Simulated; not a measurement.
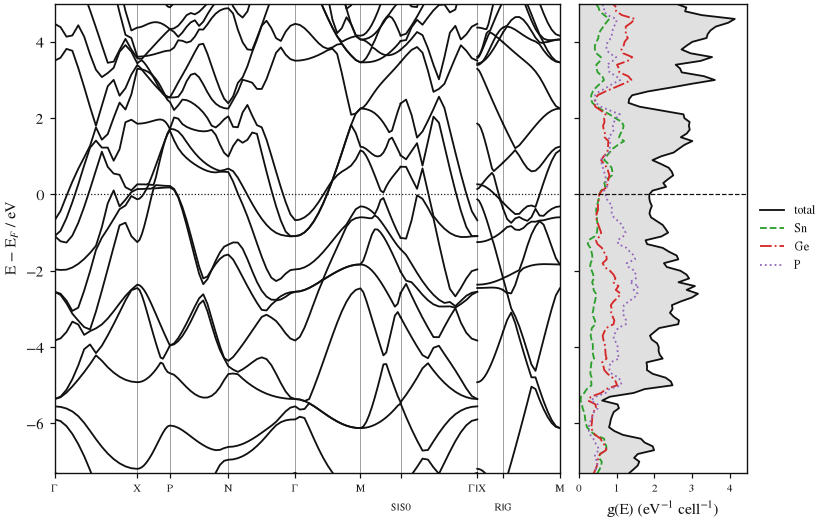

Band structure and density of states. Energies are counted from the Fermi level. The partial curves are projected on Löwdin-orthogonalised atomic shells.

The material is SnGe₂P₂, space group I4/mmm, 5 atoms in the cell; a = 5.50 Å, b = 5.50 Å, c = 5.50 Å, α = 127.99°, β = 127.99°, γ = 76.65°.

Computed with an electronic-structure code: DFT PBE, scalar-relativistic, plane waves, PAW, no spin polarisation, 12×12×12 k mesh, 420 eV cutoff, Gaussian smearing of 0.1 eV.

Question: Is there a gap at the Fermi level?

Answer: A metal: 6 bands cross the Fermi level along this path.

Question: Which levels at P lie nearest to the Fermi level?

Answer: At P the nearest levels lie 3.96 eV below and 0.18 eV above the Fermi level.

The structure is an invented one, so it need not be a known or stable phase.

The PBE single point behind this (5 atoms in its input) took 1.8 min of wall time on one thread of Arm Neoverse V2, with a peak memory of 0.92 GiB. The host was shared with other jobs. The program was a development build.
